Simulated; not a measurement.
# Charge states of Ge_Mg in MgF₂

Ge on a Mg site (Ge_Mg) in MgF₂ (P4₂/mnm), in a supercell of 72 atoms, by PBEsol. Formation energies are given with chemical potentials of the pure elements. For Mg that is the Mg-rich limit. Other conditions shift all charge states alike, by an amount that depends on the compounds of Ge too. The solid line is the lowest formation energy, dotted lines continue each charge state, and the slope is the charge.

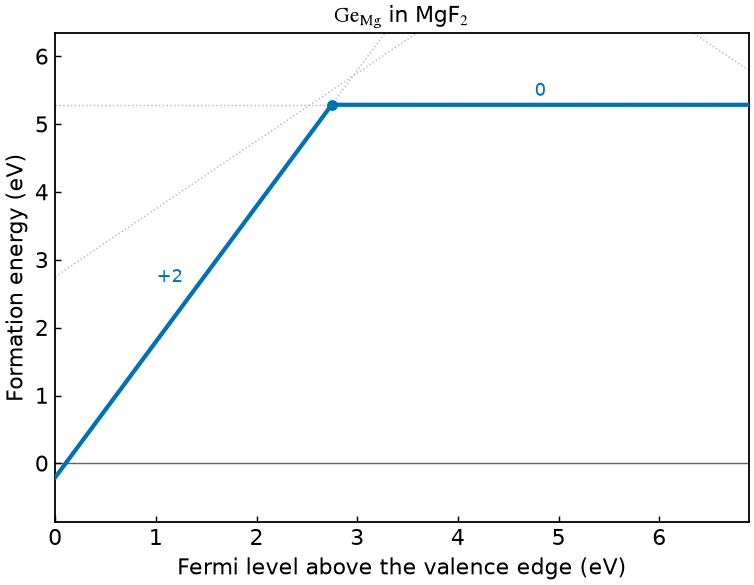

From the valence edge to the conduction edge the lowest charge state goes +2 → 0. The transition level is ε(+2/0) = 2.75 eV, counted from the valence edge. +1 is never the lowest state: the defect goes from +2 straight to 0, which is called negative-U behaviour. The formation energy is negative below about 0.1 eV; the crystal would take up the defect until the Fermi level leaves that range.

Charge states from +2 to −1 were run. The corrections for finite cell size reach 1.71 eV. PBEsol gives a gap of 6.89 eV, probably less than the measured one, and it can misplace deep levels by an eV or more. The chemical potential of Ge is that of the pure element; where a compound with the host's elements holds it more firmly, the true limit is lower, which raises all these energies alike and leaves the levels alone.

Values given without a source come from calculations.

Wall times in the study that this comes from, which may hold more runs than are used here, all on 4 threads of Arm Neoverse V1, shared host:

| run | level | formula | atoms | charge | k-mesh | cutoff | runs | wall time |
| --- | --- | --- | --- | --- | --- | --- | --- | --- |
| relaxation of atoms | PBEsol, spin-polarised | Mg23GeF48 | 72 | -1 | 1×1×1 | 420 eV | 1 | 5.8 min |
| relaxation of atoms | PBEsol | Mg23GeF48 | 72 | 0 | 1×1×1 | 420 eV | 1 | 67 s |
| relaxation of atoms | PBEsol, spin-polarised | Mg23GeF48 | 72 | +1 | 1×1×1 | 420 eV | 1 | 2 min |
| relaxation of atoms | PBEsol | Mg23GeF48 | 72 | +2 | 1×1×1 | 420 eV | 1 | 90 s |
| relaxation of atoms | PBEsol | MgF2 | 18 | 0 | 2×2×1 | 420 eV | 1 | 2.2 s |
| SCF and bands | PBEsol | MgF2 | 6 | 0 | 6×6×9 | 420 eV | 2 | 3.2 to 3.3 s each |
| SCF and fields at the nuclei, from a saved state | PBEsol, spin-polarised | Mg23GeF48 | 72 | -1 | 2×2×2 | 420 eV | 1 | 3.5 min |
| SCF, from a saved state | PBEsol | Mg23GeF48 | 72 | 0 | 2×2×2 | 420 eV | 4 | 84 to 97 s each |
| SCF and fields at the nuclei, from a saved state | PBEsol, spin-polarised | Mg23GeF48 | 72 | +1 | 2×2×2 | 420 eV | 1 | 3 min |
| SCF, from a saved state | PBEsol | Mg23GeF48 | 72 | +2 | 2×2×2 | 420 eV | 1 | 85 s |
| SCF | PBEsol | MgF2 | 18 | 0 | 4×4×2 | 420 eV | 1 | 1.7 s |
| place-levels (post-processing) | PBEsol | Mg23GeF48 | 72 | 0 | – | – | 1 | 0.53 s |

Each time is that of one step. Some steps read the files of earlier runs, which need not all be listed here.
